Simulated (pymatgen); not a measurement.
# CaH₁₂Cl₂O₆ with part of its Cl replaced by F

CaH₁₂Cl₂O₆, trigonal, space group P321 (No. 150), with a = 7.876 Å and c = 3.954 Å. Kinematic patterns for X-rays of 0.3542 Å, with 20 %, 40 % and 50 % of the Cl atoms replaced at random by F. Each pattern is scaled to its strongest line.

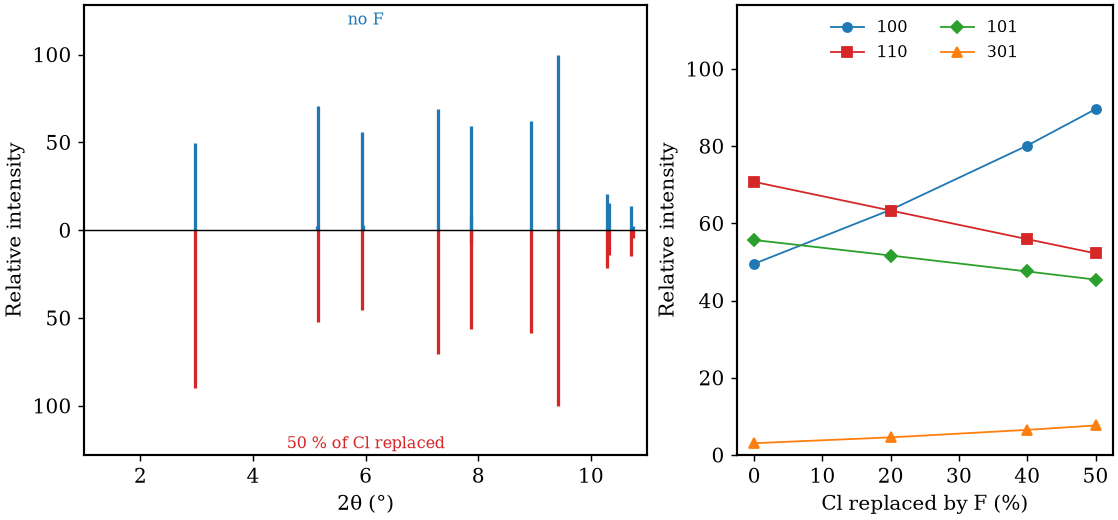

(100) at 2.98° changes most, from 50 % of the strongest line to 90 %. F has 9 electrons, Cl 17, so the site scatters X-rays less strongly, and lines in which it adds to or cancels the other atoms grow or fade. The cell was kept fixed, so the lines stay where they are; in a real solid solution the lattice constants would change too and shift them.

Values given without a source come from calculations.

Run times and hardware (pymatgen, X-ray powder pattern, CaH12Cl2O6): 4 runs, 1.6 s each, on 1 thread of Arm Neoverse V1, shared host.
